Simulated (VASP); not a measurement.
## Zn (Zinc): pressure against volume scale, fitted and tested on a withheld row

System: Zn (Zinc), 2 Zn in the cell, space group P6_3/mmc. From the study “Zn (Zinc): structure and properties in VASP”.

Method: PBEsol; plane waves and PAW (Zn) (VASP 6.6.1). Settings shared by all rows: PAW datasets (Zn), PAW release PBE 64, 8×8×5 k-mesh, ENCUT 400 eV, ISMEAR 1, SIGMA 0.2 eV. The k-sampling is coarse for a metal, so the Fermi level, pressures and the shape of the cell carry errors. All values are for a static lattice at zero temperature.

The table, with one value held back:

```
volume scale  pressure (GPa)
        0.94            7.15
        0.96            4.48
        0.98            2.11
           1               ?
        1.02           -1.81
        1.04           -3.41
        1.06           -4.82
```

Q: Fit the rows given and predict the pressure at volume scale = 1.

**Law.** The bulk modulus is B = −dP/d ln V, and it changes with volume, so the pressure is fitted as a parabola in u = ln(V/1). In symbols, P = c0 + c1 u + c2 u², with pressure in GPa.

**Fit.** Least squares on 6 rows gives c0 = 0.025041, c1 = -98.4619 and c2 = 266.955.

| volume scale | u | computed | fit | computed − fit |
| --- | --- | --- | --- | --- |
| 0.94 | -0.061875 | 7.15 | 7.139 | 0.011 |
| 0.96 | -0.040822 | 4.48 | 4.489 | -0.009 |
| 0.98 | -0.020203 | 2.11 | 2.123 | -0.013 |
| 1.02 | 0.019803 | -1.81 | -1.820 | 0.010 |
| 1.04 | 0.039221 | -3.41 | -3.426 | 0.016 |
| 1.06 | 0.058269 | -4.82 | -4.806 | -0.014 |

At V = 1, where u = 0, the slope gives B = −dP/d ln V = 98.5 GPa. The fit crosses zero pressure at u = 2.5e-4, V = 1.

Shape and fractional positions are held, so this modulus can lie above that of a cell free to relax.

**Prediction.** At volume scale = 1, u = 0, so the law predicts 0.025 GPa. The computed value is 0.02 GPa, within one unit of its last digit of the prediction. The row lies between fitted rows, so this is an interpolation. The miss is of the size of the rounding of the printed values.

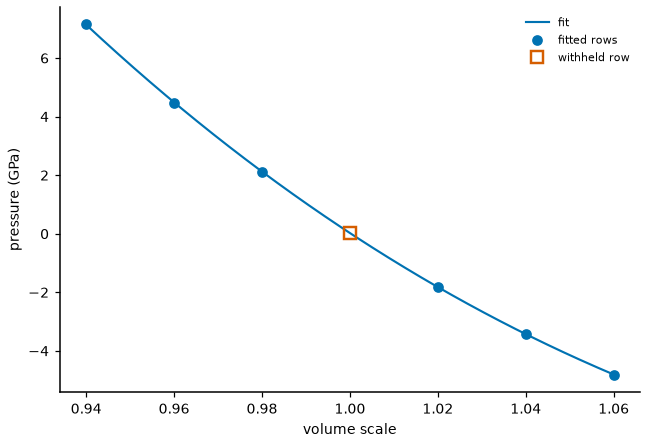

The rows, the fitted law and the withheld row.

Measured cost of this study's runs, whether or not they are used above (VASP, SCF, PBEsol, Zn, 2 atoms, k-mesh 8×8×5, cutoff 400 eV): 4 runs, 2.6 to 2.8 s each, on 2 MPI ranks of AMD EPYC 9R45 (Zen 5), shared host.

[Lines on the potential files, build, host, timing and source positions are cut from VASP's logs without a mark.]

[Logs are printed without paths, hosts, clocks, repeated set-up lines and the standing remarks that a program may print on its own settings, such as how far it seeks lower states.]

[Hosts, paths, dates, database ids (printed as entryN), source tags and the programs' standing remarks are cut or masked in the printed files.]

[A measured line is paired with the nearest computed mode of its activity, which favours agreement.]

[In band tables of VASP the shares of atoms and orbitals are scaled to a sum of 1 inside the atoms' spheres.]
